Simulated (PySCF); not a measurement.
## CH3NO: excited-state calculation

System: CH3NO.
Method: TDDFT (PBE)/pc-1, RKS (PySCF 2.14.0).

The geometry comes from this level: PBE0-D4/def2-TZVP.

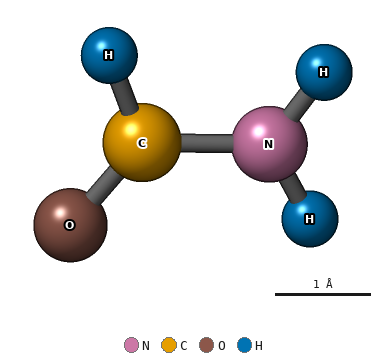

Figure 1. The input geometry (ball-and-stick view, seen at a tilt). Bond lengths as drawn: C–H 1.11 Å, C–N 1.35 Å, C–O 1.21 Å and H–N 1.00 to 1.01 Å.

## Input file (job.py)
```python
from pyscf import gto, dft, tdscf

system = gto.M(
    atom='geometry.xyz',
    verbose=4,
    basis='pc-1',
    charge=0,
    max_memory=1860,
)

calc0 = dft.RKS(system, xc='pbe')
calc0.grids.level = 4
calc0.conv_tol = 1e-10
calc0.kernel()
if not calc0.converged:
    calc0 = calc0.newton().run(calc0.mo_coeff, calc0.mo_occ)

energy = calc0.e_tot
print(f'total energy: {energy:.8f} hartree')

td = calc0.TDDFT()
td.nstates = 3
td.kernel()
td.analyze()
roots = td.e * 27.211386
osc = td.oscillator_strength()
print('state   eV      nm      f')
for i, (w, f) in enumerate(zip(roots, osc), 1):
    print('%3d %9.4f %8.1f %9.5f' % (i, w, 1239.842 / w, f))
```

## File geometry.xyz
```
6
CH3NO
N      0.135720    -0.591040    -0.333010
C     -0.134250     0.561630     0.317700
O     -1.227890     0.902670     0.694540
H     -0.614220    -1.231790    -0.531520
H      1.068760    -0.819560    -0.622490
H      0.771890     1.178090     0.474790
```

Hardware: 1 thread of Arm Neoverse V1, 24 GiB of memory available, shared host.

Run as:
```bash
OMP_NUM_THREADS=1 python job.py
```

## The program's output
```
PySCF version 2.14.0

[INPUT] num. atoms = 6
[INPUT] num. electrons = 24
[INPUT] charge = 0
[INPUT] spin (= nelec alpha-beta = 2S) = 0
[INPUT] symmetry False subgroup None
[INPUT] Mole.unit = angstrom
[INPUT] Symbol           X                Y                Z      unit          X                Y                Z       unit  Magmom
[INPUT]  1 N      0.135720000000  -0.591040000000  -0.333010000000 AA    0.256473629626  -1.116903728663  -0.629297696741 Bohr   0.0
[INPUT]  2 C     -0.134250000000   0.561630000000   0.317700000000 AA   -0.253695732223   1.061326883339   0.600365989774 Bohr   0.0
[INPUT]  3 O     -1.227890000000   0.902670000000   0.694540000000 AA   -2.320375811092   1.705799080861   1.312490382555 Bohr   0.0
[INPUT]  4 H     -0.614220000000  -1.231790000000  -0.531520000000 AA   -1.160707580230  -2.327745742978  -1.004427229729 Bohr   0.0
[INPUT]  5 H      1.068760000000  -0.819560000000  -0.622490000000 AA    2.019663692890  -1.548743942649  -1.176335615281 Bohr   0.0
[INPUT]  6 H      0.771890000000   1.178090000000   0.474790000000 AA    1.458660698291   2.226267450089   0.897223066682 Bohr   0.0

nuclear repulsion = 71.5344790882602
number of shells = 15
number of NR pGTOs = 93
number of NR cGTOs = 57
basis = pc-1
ecp = {}

******** <class 'pyscf.dft.rks.RKS'> ********
method = RKS
initial guess = minao
damping factor = 0
level_shift factor = 0
DIIS = <class 'pyscf.scf.diis.CDIIS'>
diis_start_cycle = 1
diis_space = 8
diis_damp = 0
SCF conv_tol = 1e-10
SCF conv_tol_grad = None
SCF max_cycles = 50
direct_scf = True
direct_scf_tol = 1e-13
XC library pyscf.dft.libxc version 7.0.0
    S. Lehtola, C. Steigemann, M. J.T. Oliveira, and M. A.L. Marques.,  SoftwareX 7, 1–5 (2018)
XC functionals = pbe
    J. P. Perdew, K. Burke, and M. Ernzerhof.,  Phys. Rev. Lett. 77, 3865 (1996)
    J. P. Perdew, K. Burke, and M. Ernzerhof.,  Phys. Rev. Lett. 78, 1396 (1997)
    J. P. Perdew, K. Burke, and M. Ernzerhof.,  Phys. Rev. Lett. 77, 3865 (1996)
    J. P. Perdew, K. Burke, and M. Ernzerhof.,  Phys. Rev. Lett. 78, 1396 (1997)
radial grids:
    Treutler-Ahlrichs [JCP 102, 346 (1995); DOI:10.1063/1.469408] (M4) radial grids

becke partition: Becke, JCP 88, 2547 (1988); DOI:10.1063/1.454033
pruning grids: <function nwchem_prune>
grids dens level: 4
symmetrized grids: False
atomic radii adjust function: <function treutler_atomic_radii_adjust>
small_rho_cutoff = 0
Set gradient conv threshold to 1e-05
Initial guess from minao.
tot grids = 131872
init E= -170.005915385212
  HOMO = -0.317725109516516  LUMO = -0.071082414604728  gap/eV = 6.71149
cycle= 1 E= -169.540777089296  delta_E= 0.465  |g|= 0.812  |ddm|= 2.35
  HOMO = -0.0443855641235178  LUMO = 0.0257450719414742  gap/eV = 1.90835
cycle= 2 E= -167.816680779702  delta_E= 1.72  |g|=  2.7  |ddm|=  4.4
  HOMO = -0.221847868245241  LUMO = -0.005885778732587  gap/eV = 5.87663
cycle= 3 E= -169.652615569137  delta_E= -1.84  |g|= 0.327  |ddm|=  4.1
  HOMO = -0.217197009442618  LUMO = -0.015960201728535  gap/eV = 5.47593
cycle= 4 E= -169.664322561613  delta_E= -0.0117  |g|= 0.252  |ddm|= 0.447
  HOMO = -0.213601356320047  LUMO = -0.014204262383207  gap/eV = 5.42587
cycle= 5 E= -169.67765890575  delta_E= -0.0133  |g|= 0.0265  |ddm|= 0.171
  HOMO = -0.212064394620793  LUMO = -0.0106985590356814  gap/eV = 5.47944
cycle= 6 E= -169.67782093281  delta_E= -0.000162  |g|= 0.00979  |ddm|= 0.0274
  HOMO = -0.213614047551999  LUMO = -0.0122085023992842  gap/eV = 5.48052
cycle= 7 E= -169.677846358067  delta_E= -2.54e-05  |g|= 0.00216  |ddm|= 0.0113
  HOMO = -0.213645713973231  LUMO = -0.0120997697732741  gap/eV = 5.48434
cycle= 8 E= -169.677847296623  delta_E= -9.39e-07  |g|= 0.000299  |ddm|= 0.00167
  HOMO = -0.213678828896139  LUMO = -0.0121298687678424  gap/eV = 5.48443
cycle= 9 E= -169.677847314471  delta_E= -1.78e-08  |g|= 8.9e-05  |ddm|= 0.0003
  HOMO = -0.213685965771641  LUMO = -0.0121314977832427  gap/eV = 5.48458
cycle= 10 E= -169.677847316231  delta_E= -1.76e-09  |g|= 8.69e-06  |ddm|= 7.79e-05
  HOMO = -0.213686292644452  LUMO = -0.0121317535916443  gap/eV = 5.48458
cycle= 11 E= -169.67784731625  delta_E= -1.97e-11  |g|= 8.94e-07  |ddm|= 1.07e-05
  HOMO = -0.213686548451068  LUMO = -0.0121318715795753  gap/eV = 5.48458
```

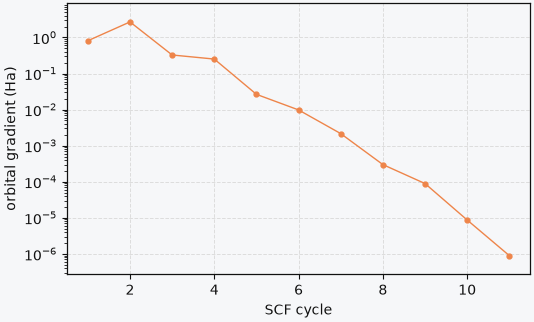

Figure 2. Convergence of the self-consistent field: orbital gradient against the SCF cycle. The residual comes down, with one marked jump up, by a factor of about 3, at step 2.

```
Extra cycle  E= -169.677847316249  delta_E= 1.39e-12  |g|= 2.22e-06  |ddm|= 3.01e-06
converged SCF energy = -169.677847316249
total energy: -169.67784732 hartree

******** <class 'pyscf.tdscf.rks.CasidaTDDFT'> for <class 'pyscf.dft.rks.RKS'> ********
nstates = 3 singlet
deg_eia_thresh = 1.000e-03
wfnsym = None
conv_tol = 1e-05
eigh lindep = 1e-12
eigh level_shift = 0
eigh max_cycle = 100

Excitation energies (eV)
[5.70933329 6.38920595 7.13431224]

** Singlet excitation energies and oscillator strengths **
      12 -> 13        0.70670
      11 -> 13        0.19516
      12 -> 14       -0.67698
      12 -> 15       -0.70305

** Transition electric dipole moments (AU) **
state          X           Y           Z        Dip. S.      Osc.
  1        -0.0189      0.0543     -0.1038      0.0141      0.0020
  2         0.2119     -0.2587     -0.1737      0.1420      0.0222
  3         0.6385      0.4425      0.1152      0.6168      0.1078

** Transition velocity dipole moments (imaginary part, AU) **
state          X           Y           Z        Dip. S.      Osc.
  1        -0.0048      0.0137     -0.0262      0.0009      0.0028
  2         0.0433     -0.0692     -0.0440      0.0086      0.0244
  3         0.1906      0.1023      0.0189      0.0472      0.1199

** Transition magnetic dipole moments (imaginary part, AU) **
state          X           Y           Z
  1         0.8513     -0.3843     -0.3552
  2        -0.0255      0.0742     -0.1428
  3        -0.0243      0.0706     -0.1347
state   eV      nm      f
  1    5.7093    217.2   0.00197
  2    6.3892    194.1   0.02223
  3    7.1343    173.8   0.10780
```

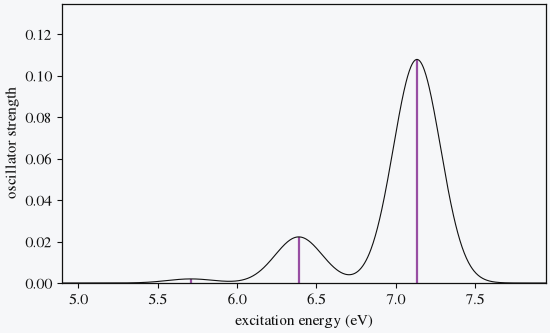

Figure 3. Computed excitations as sticks (degenerate states added up, dark ones marked on the axis), with a Gaussian envelope of 0.35 eV full width at half maximum, scaled to the tallest. Of the 3 states the lowest lies at 5.71 eV (f = 0.002); the strongest line is at 7.13 eV, or 174 nm (f = 0.108).

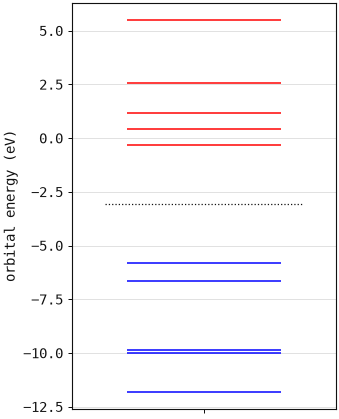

Figure 4. Orbital energies near the frontier; the dotted line parts filled from empty levels, and levels within 0.02 eV of each other stand side by side. Highest filled −5.81 eV, lowest empty −0.33 eV, 5.48 eV apart.

## Results in brief

```json
{"quantity": "outcome", "value": "converged"}
{"quantity": "total energy", "value": "−169.677847 hartree"}
{"quantity": "basis functions", "value": "57"}
{"quantity": "HOMO", "value": "−5.81 eV"}
{"quantity": "LUMO", "value": "−0.33 eV"}
{"quantity": "dipole moment", "value": "3.84 D"}
{"quantity": "lowest excitation", "value": "5.71 eV"}
{"quantity": "wall time", "value": "26 s"}
{"quantity": "peak memory", "value": "0.43 GiB"}
```
